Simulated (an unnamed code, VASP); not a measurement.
# TaSe2 in two plane-wave programs

Wanted: the spread between two codes on one cell, functional and k mesh. The cell is taken from a series of runs on this material, whose earlier steps may have relaxed or scaled it; both programs get it as it stands.

Method: plane waves, with VASP 6.6.1 beside it; single point at LDA, in the unnamed code.

### Step 1. Starting point

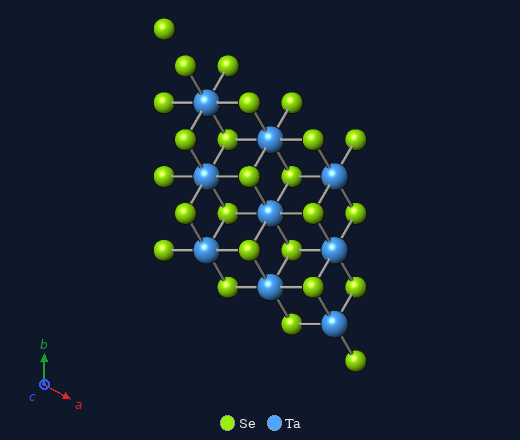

The starting structure, seen from above (selenium green, tantalum blue). 3×3×1 cells are drawn. Bonds to atoms that aren't drawn are left out. Some periodic images of atoms are drawn too.

The cell holds 3 atoms: 2 Se and 1 Ta. Cell: a = 3.437 Å, b = 3.437 Å, c = 18.202 Å, α = 90.0°, β = 90.0°, γ = 120.0°. It derives from TaSe2. As first built, before any earlier steps moved the atoms: kind sheets cut from a layered crystal; sheets 1. Vacuum lies along c.

### Step 2. The unnamed code: single point, LDA

The unnamed code runs on its default PAW (the set named soft_2) files.

With cell and atoms fixed, the geometry can't cause a difference; cores, projectors, grids and the points listed under the comparison can.

input.yaml reads:

```yaml
crystal:
  lattice:
    - [3.437, 0.0, 0.0]
    - [-1.7185, 2.976529313, 0.0]
    - [0.0, 0.0, 18.2016666666]
  atoms:
    - { symbol: Se, position: [0.333333333, 0.666666667, 0.5899512586], spin: 0.6 }
    - { symbol: Se, position: [0.0, 0.0, 0.4100487414], spin: 0.6 }
    - { symbol: Ta, position: [0.666666667, 0.333333333, 0.5], spin: 0.6 }
hamiltonian:
  xc: lda
  pseudopotentials: { kind: paw }
magnetization:
  spin_polarized: true
kpoints:
  mp_grid: { grid: [9, 9, 1] }
  band_path:
    path:
      - [0.0, 0.0, 0.0]
      - [0.03846, 0.0, 0.0]
      - [0.07692, 0.0, 0.0]
      - [0.15385, 0.0, 0.0]
      - [0.19231, 0.0, 0.0]
      - [0.26923, 0.0, 0.0]
      - [0.30769, 0.0, 0.0]
      - [0.34615, 0.0, 0.0]
      - [0.42308, 0.0, 0.0]
      - [0.46154, 0.0, 0.0]
      - [0.5, 0.0, 0.0]
      - [0.48718, 0.02564, 0.0]
      - [0.47436, 0.05128, 0.0]
      - [0.44872, 0.10256, 0.0]
      - [0.4359, 0.12821, 0.0]
      - [0.41026, 0.17949, 0.0]
      - [0.39744, 0.20513, 0.0]
      - [0.37179, 0.25641, 0.0]
      - [0.35897, 0.28205, 0.0]
      - [0.34615, 0.30769, 0.0]
      - [0.33333, 0.33333, 0.0]
      - [0.30769, 0.30769, 0.0]
      - [0.25641, 0.25641, 0.0]
      - [0.23077, 0.23077, 0.0]
      - [0.20513, 0.20513, 0.0]
      - [0.15385, 0.15385, 0.0]
      - [0.12821, 0.12821, 0.0]
      - [0.07692, 0.07692, 0.0]
      - [0.05128, 0.05128, 0.0]
      - [0.0, 0.0, 0.0]
    npoints: 1
scf:
  occupations: { method: gaussian, width: 0.05 }
  n_extra_bands: 9
efield:
  axis: 3
  dipole_correction: true
  ramp_width: 0.04
output:
  forces: true
  eigenvalues: true
```

On the command line:

```sh
$ dft run input.yaml --threads 2 --pin off --max-ram 4608MiB --backend cpu --events-out ev --progress --plain --runs-dir out
```

Numbers of over 12 decimals in the logs are rounded to 6 here.

The log of the run:

```text
scf.n_extra_bands = 9 over 23 filled bands (N_el = 45.0): the run solves 32 bands
Engine: dft, aarch64-unknown-linux-gnu
Pseudopotentials: kind: paw
Pseudopotential: Se, paw, valence charge 16, recommended cutoff 420 eV (normal), Se.paw
Pseudopotential: Ta, paw, valence charge 13, recommended cutoff 420 eV (normal), Ta.paw
Functional definition: SPW92
  exchange = slater_x
  correlation = pw_c
Crystal: 3 atoms, lattice volume = 186.209 Å³
Basis set: ecut = 420 eV, 3589 PW (Γ)
Bands: 32, of which v1, the nominal top of the filled ones, is band 23 counted from 1 (22 counted from 0)
Symmetry: 6 space group operations
k-points: 12 of 81 (time reversal used)
Non-local potential: Se, projectors of the file, l = 0: 2, l = 1: 2, l = 2: 3, l = 3: 1
Non-local potential: Ta, projectors of the file, l = 0: 3, l = 1: 2, l = 2: 2, l = 3: 1
PAW form: soft (Blöchl's): semilocal exchange-correlation on the pseudo side does not see the compensation charge
PAW frozen core: Se, regenerated for the run's functional, and the local potential with it (the file was generated under x = pbe(κ = 0.804, μ = 0.219515), c = pbe(β = 0.066725))
PAW frozen core: Ta, regenerated for the run's functional, and the local potential with it (the file was generated under x = pbe(κ = 0.804, μ = 0.219515), c = pbe(β = 0.066725))
PAW one-centre angular grid: Se, 590 points (default); XC on 64 Gauss nodes
PAW one-centre angular grid: Ta, 590 points (default); XC on 64 Gauss nodes
Initial density: superposition of atomic densities (neutral atoms: chi_scale 0, normalization atom)
Starting moments: Σ|m| = 1.8 μB on 3 of 3 sites
Initial wavefunctions: pseudopotential atomic-orbital guess
Functional: x = slater, c = lda
iter 1 solved again at ethr=2.63e-3 eV; its pass at ethr=3.10e-3 eV (dr2=1.19e0 eV) is discarded
SCF iter   1: F=—  HF=-20450.556243 eV  |F-HF|=—  |Δ(HF+E_count)|=         —  Δρ=1.35e-2 (↑1.12e-2 ↓1.35e-2)  dr2=1.23e0  dr2_m=1.29e-1  M=0.314 μB ∫|m|=0.319 μB  β_m=0.36  ethr=2.63e-3  p=0.000 e·Å  D=5.05e-14 V/Å  ΔV_dip=-0.00 eV  dr2_dipole=2.47e-10  V_vac-E_F(+/−)=5.66/5.66 eV  ⟨swp⟩=1.2  Hψ=4716  notcnv=0
Mixer restart at iter 1: flushing history
efield: sawtooth ramp at fractional position 0.9800 (placed from the atoms, in the widest stretch of the axis that holds none; the zero of the levels goes with the place), width 0.0400; the density the first Hamiltonian is built on has a dipole p = 0.000 e·Å; the dipole correction subtracts the counter field D = 5.05e-14 V/Å, which shifts the + side's vacuum level by -0.00 eV against the − side's; the planar-averaged density in the ramp window peaks in size at 2.0e-5 e/Å³
preconditioner: auto → LDOS  [metal: Δε(μ)=0.066 eV  Ē_g=10.815 eV  σ=0.050 eV  W_gap=0.48  n_scr=30 (ndim 8)  ℏωp=11.2 eV  f_vac=0.627  D(μ)=2.62/eV (n_scr^D=8)]
spin=Collinear: LDOS preconditioning applied to the charge; magnetization (m = ρ↑ − ρ↓) channel mixes plain (no charge-response kernel on spin).
SCF iter   2: F=—  HF=-20450.883780 eV  |F-HF|=—  |Δ(HF+E_count)|=   3.28e-1  Δρ=8.74e-3 (↑7.77e-3 ↓8.74e-3)  dr2=3.62e-1  dr2_m=6.20e-2  M=0.221 μB ∫|m|=0.225 μB  β_m=0.37  ethr=2.63e-3  p=0.000 e·Å  D=1.95e-6 V/Å  ΔV_dip=-0.00 eV  dr2_dipole=1.88e-9  V_vac-E_F(+/−)=5.31/5.31 eV  ⟨swp⟩=2.5  Hψ=1127  notcnv=0  defer=3  κ⁻¹=1.0e0(r=1)
preconditioner: auto → Resta (q_TF=auto, 2.153 Å⁻¹)  ε∞=2.1  [insulator: Δε(μ)=0.092 eV  Ē_g=10.634 eV  σ=0.050 eV  W_gap=0.70  n_scr=30 (ndim 8)  ℏωp=11.2 eV  f_vac=0.630  D(μ)=2.67/eV (n_scr^D=8)  ε∞_Penn≈2.1  vacuum switching on, ρ_ref=8.2e-3 e/Å³]
spin=Collinear: Resta preconditioning applied to the charge; magnetization (m = ρ↑ − ρ↓) channel mixes plain (no charge-response kernel on spin).
density mixer auto → broyden: gapped, with many states about μ (density of states about μ 0.75 of a free-electron gas's, 30 screened modes)
SCF iter   3: F=—  HF=-20451.283400 eV  |F-HF|=—  |Δ(HF+E_count)|=   4.00e-1  Δρ=3.31e-3 (↑3.31e-3 ↓3.06e-3)  dr2=3.10e-2  dr2_m=7.11e-3  M=0.125 μB ∫|m|=0.132 μB  β_m=0.30  ethr=8.05e-4  p=0.000 e·Å  D=1.78e-5 V/Å  ΔV_dip=-0.00 eV  dr2_dipole=4.76e-9  V_vac-E_F(+/−)=4.96/4.96 eV  ⟨swp⟩=3.3  Hψ=1339  notcnv=0  defer=17  κ⁻¹=6.9e-3(r=2)
SCF iter   4: F=—  HF=-20451.378192 eV  |F-HF|=—  |Δ(HF+E_count)|=   9.48e-2  Δρ=1.22e-3 (↑1.22e-3 ↓7.73e-4)  dr2=2.41e-3  dr2_m=1.27e-3  M=0.001 μB ∫|m|=0.021 μB  β_m=0.57  ethr=6.89e-5  p=-0.000 e·Å  D=-2.39e-5 V/Å  ΔV_dip=0.00 eV  dr2_dipole=1.05e-8  V_vac-E_F(+/−)=5.00/5.00 eV  ⟨swp⟩=3.0  Hψ=1552  notcnv=0  defer=54  κ⁻¹=6.2e-4(r=3)
SCF iter   5: F=—  HF=-20451.379292 eV  |F-HF|=—  |Δ(HF+E_count)|=   1.10e-3  Δρ=8.62e-4 (↑8.62e-4 ↓6.34e-4)  dr2=8.18e-4  dr2_m=7.75e-4  M=-0.033 μB ∫|m|=0.033 μB  β_m=0.78  ethr=5.35e-6  p=-0.000 e·Å  D=-6.22e-6 V/Å  ΔV_dip=0.00 eV  dr2_dipole=6.72e-11  V_vac-E_F(+/−)=5.00/5.00 eV  ⟨swp⟩=1.8  Hψ=931  notcnv=0  defer=56  κ⁻¹=5.3e-4(r=4)
[...]
SCF iter  16: F=—  HF=-20451.377715 eV  |F-HF|=—  |Δ(HF+E_count)|=   9.95e-7  Δρ=1.04e-5 (↑1.04e-5 ↓9.30e-6)  dr2=1.96e-8  dr2_m=1.61e-7  M=-0.007 μB ∫|m|=0.007 μB  β_m=1.00  ethr=9.15e-11  p=0.000 e·Å  D=1.91e-8 V/Å  ΔV_dip=-0.00 eV  dr2_dipole=5.68e-14  V_vac-E_F(+/−)=4.94/4.94 eV  ⟨swp⟩=3.7  Hψ=1649  notcnv=0  defer=66  κ⁻¹=3.5e-5(r=8)
SCF iter  17: F=—  HF=-20451.377716 eV  |F-HF|=—  |Δ(HF+E_count)|=   1.12e-6  Δρ=2.87e-6 (↑2.66e-6 ↓2.87e-6)  dr2=9.76e-9  dr2_m=1.10e-8  M=-0.002 μB ∫|m|=0.002 μB  β_m=0.47  ethr=4.35e-11  p=0.000 e·Å  D=3.57e-7 V/Å  ΔV_dip=-0.00 eV  dr2_dipole=4.51e-12  V_vac-E_F(+/−)=4.94/4.94 eV  ⟨swp⟩=3.1  Hψ=1573  notcnv=0  defer=66  κ⁻¹=1.3e-5(r=8)
SCF iter  18: F=—  HF=-20451.377716 eV  |F-HF|=—  |Δ(HF+E_count)|=   9.27e-8  Δρ=8.69e-7 (↑8.69e-7 ↓7.87e-7)  dr2=4.90e-10  dr2_m=9.39e-10  M=0.000 μB ∫|m|=0.000 μB  β_m=1.00  ethr=2.17e-11  p=-0.000 e·Å  D=-1.46e-7 V/Å  ΔV_dip=0.00 eV  dr2_dipole=6.52e-13  V_vac-E_F(+/−)=4.94/4.94 eV  ⟨swp⟩=3.0  Hψ=1482  notcnv=0  defer=66  κ⁻¹=7.5e-6(r=8)
SCF iter  19: F=—  HF=-20451.377716 eV  |F-HF|=—  |Δ(HF+E_count)|=   4.52e-8  Δρ=1.96e-6 (↑1.93e-6 ↓1.96e-6)  dr2=1.76e-10  dr2_m=6.39e-9  M=0.001 μB ∫|m|=0.001 μB  β_m=1.00  ethr=1.09e-12  p=0.000 e·Å  D=3.04e-8 V/Å  ΔV_dip=-0.00 eV  dr2_dipole=2.96e-14  V_vac-E_F(+/−)=4.94/4.94 eV  ⟨swp⟩=3.9  Hψ=1757  notcnv=0  defer=66  κ⁻¹=4.8e-6(r=8)
SCF iter  20: F=—  HF=-20451.377716 eV  |F-HF|=—  |Δ(HF+E_count)|=   4.09e-8  Δρ=3.47e-7 (↑3.47e-7 ↓2.91e-7)  dr2=7.46e-11  dr2_m=1.57e-10  M=0.000 μB ∫|m|=0.000 μB  β_m=1.00  ethr=1.00e-12  p=0.000 e·Å  D=1.30e-9 V/Å  ΔV_dip=-0.00 eV  dr2_dipole=9.80e-17  V_vac-E_F(+/−)=4.94/4.94 eV  ⟨swp⟩=3.3  Hψ=1640  notcnv=0  defer=66  κ⁻¹=9.5e-7(r=8)
SCF iter  21: F=—  HF=-20451.377716 eV  |F-HF|=—  |Δ(HF+E_count)|=   2.13e-9  Δρ=2.53e-7 (↑2.53e-7 ↓2.01e-7)  dr2=2.60e-11  dr2_m=8.53e-11  M=0.000 μB ∫|m|=0.000 μB  β_m=1.00  ethr=1.00e-12  p=0.000 e·Å  D=8.86e-9 V/Å  ΔV_dip=-0.00 eV  dr2_dipole=5.92e-15  V_vac-E_F(+/−)=4.94/4.94 eV  ⟨swp⟩=6.6  Hψ=3340  notcnv=0  κ⁻¹=1.8e-7(r=8)
SCF iter  22: F=-20451.377716 eV  HF=-20451.377716 eV  |F-HF|=7.28e-12  |Δ(HF+E_count)|=  3.42e-10  Δρ=3.71e-8 (↑3.71e-8 ↓1.47e-8)  dr2=6.64e-12  dr2_m=6.71e-13  M=0.000 μB ∫|m|=0.000 μB  ethr=1.00e-12  p=-0.000 e·Å  D=-4.48e-9 V/Å  ΔV_dip=0.00 eV  dr2_dipole=1.09e-15  V_vac-E_F(+/−)=4.94/4.94 eV  ⟨swp⟩=2.0  Hψ=1401  notcnv=0
SCF 1 converged in 22 iterations: F = -20451.377716 eV  dr2 = 6.64e-12
  greatest PAW one-centre occupation: 1.000 electrons in one spin orbital (limit 2), on the Ta atom at site 2 (counted from 0), in its partial waves of l = 0
WARN: the starting moments were not kept: the SCF closed with an absolute magnetisation of 8.7e-6 μB, where they sum to 1.8 μB in size (3 sites). That is at most 0.1 of that sum. Measured as dr2_m measures the in/out step, that magnetisation stands 1.0e-11 eV from none, at or under the dr2_threshold of 1.0e-7 eV: it is no larger than a step whose dr2_m would equal this threshold. The system may hold no moment; this S [...]
this state was not tested for a lower state beside it, because the mixer in use, unlike msr1, does not test its closes by its own steps (another_mixer; see scf.mixing.algorithm and scf.lower_state_search)
NSCF: frozen V_eff on 30 k-points
efield: sawtooth ramp at fractional position 0.9800 (kept from the solve that this one continues, or follows in the run), width 0.0400; the density the first Hamiltonian is built on has a dipole p = -0.000 e·Å; the dipole correction subtracts the counter field D = -4.48e-9 V/Å, which shifts the + side's vacuum level by +0.00 eV against the − side's; the planar-averaged density in the ramp window peaks in size at 1.9e-5 e/Å³
SCF converged after 22 iterations
Magnetization: 0.0000 μB (22.5000 up, 22.5000 down)
Absolute magnetization: 0.0000 μB (∫|ρ↑−ρ↓|, with the PAW one-centre terms)
Spin contamination: 0.0000 ħ² per cell (⟨S²⟩ above its minimum at these occupations)
Per-site moments (μB) at R_I (Å): [(2.4417074560913776e-7, 1.061199), (2.452585295732931e-7, 1.061199), (4.438844270015216e-6, 1.061199)]
Free energy (F): -20451.377716 eV
Harris-Foulkes:  -20451.377716 eV  (|F-HF|=7.28e-12)
Internal energy: -20451.372531 eV  (E = F + TS)
E sigma→0 (E₀):  -20451.375124 eV
Entropy (-TS):   -0.005185 eV (-1.728 meV/atom)
Fermi energy:    0.854213 eV
Dipole field:    D = 0.000000 V/Å  (p = 0.000000 e·Å, saw-weighted, corrected)
Work function:   Φ+ = 4.9383 eV   Φ− = 4.9383 eV
Levels:          The Fermi level and band energies are counted from a zero that moves with the ramp; work functions are not
--- Per-component energies (eV) ---
  E_band       = -1365.088287
  E_kinetic    = 606.347974
  E_local      = -33504.949645  (includes V_loc(G=0)·N_el)
  E_nonlocal   = -1158.294437
  E_hartree    = 16392.496772
  E_xc         = -424.984065
  E_vxc        = -402.292501  (∫ρ·V_xc dr)
  E_paw        = -11802.669216  (= ΣΔE_a)
  E_vpaw       = 309.107661  (= ΣTr[D̂ρ^β])
  E_aug_tail   = -0.001033  (compensation charges beyond the density's cutoff)
  E_efield     = 0.000000  (sawtooth field / dipole correction)
  E_vefield    = 0.000000  (∫n·V_field dr)
  E_ewald      = 9435.987492
  E_core_change = 4.693627  (= ΣΔE_core)
  E_smearing   = -0.005185  (= −TS)
  E_closure    = 0.000000  (closes the sum)
  Σ components = -20451.377716   (vs F -20451.377716, Δ=0.00e0)
--- Forces (eV/Å), atoms counted from 1 ---
  atom   1  Se     0.00000000     0.00000000    -0.03373024
  atom   2  Se     0.00000000    -0.00000000     0.03373024
  atom   3  Ta     0.00000000     0.00000000     0.00000003
  max |Σ_I F_I| component: 1.68e-8 eV/Å
--- Band table (eV; the first three rows and the last of 24) ---
  k-point 0 ↑: bands = [... 19 lower, -1.6084, 0.9145, 0.9145, 0.9818, 1.0653, 1.0653, 4.8330, 5.0347, ... 5 higher]
  k-point 1 ↑: bands = [... 19 lower, -1.1372, -0.6158, 0.0771, 0.9019, 1.7493, 1.8941, 4.2624, 4.9513, ... 5 higher]
  k-point 2 ↑: bands = [... 19 lower, -2.0892, -0.9624, -0.5144, 0.4653, 2.2176, 2.4912, 3.9646, 4.9757, ... 5 higher]
  k-point 11 ↓: bands = [... 19 lower, -2.4822, -2.4599, -2.4599, 2.2964, 2.3887, 2.3887, 5.0124, 5.0124, ... 5 higher]
```

The job ended after 21 s (2 threads of Arm Neoverse V1, shared host; peak memory 0.46 GiB).

(Part 1 of 2 ends here.)

[Lines on the potential files, build, host, timing and source positions are cut from VASP's logs without a mark.]

[Logs are printed without paths, hosts, clocks, repeated set-up lines and the standing remarks that a program may print on its own settings, such as how far it seeks lower states.]

[Hosts, paths, dates, database ids (printed as entryN), source tags and the programs' standing remarks are cut or masked in the printed files.]
